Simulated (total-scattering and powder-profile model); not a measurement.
# Preferred orientation in the powder pattern of Sr₂NCl

Sr₂NCl, trigonal, space group R3̄m (No. 166); a = 3.889 Å and c = 20.898 Å. The lines were simulated for Cu Kα₁ radiation, once for crystallites that point in all directions alike and once for a sample with a preferred orientation. Lines that stand closer than their width are drawn as one, and each pattern is scaled to its own strongest.

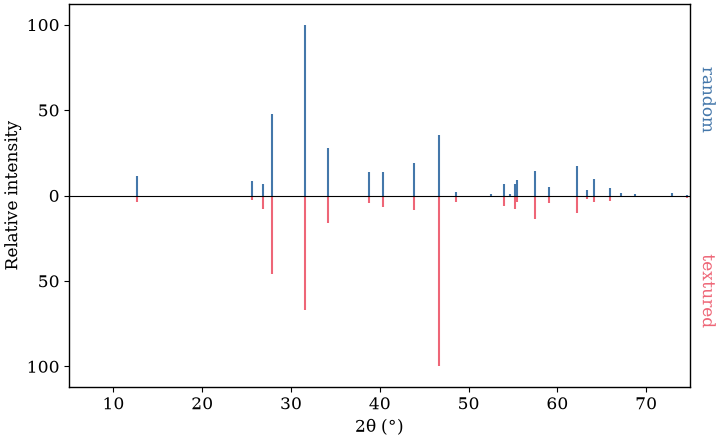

(110) at 46.7° changes most, from 36 % to 100 % of the strongest peak. The texture follows the March–Dollase function with parameter 0.5, under 1: crystallites lie mostly with (110) planes (on hexagonal axes) parallel to the sample's surface, as plates do, and reflections of planes near to them gain.
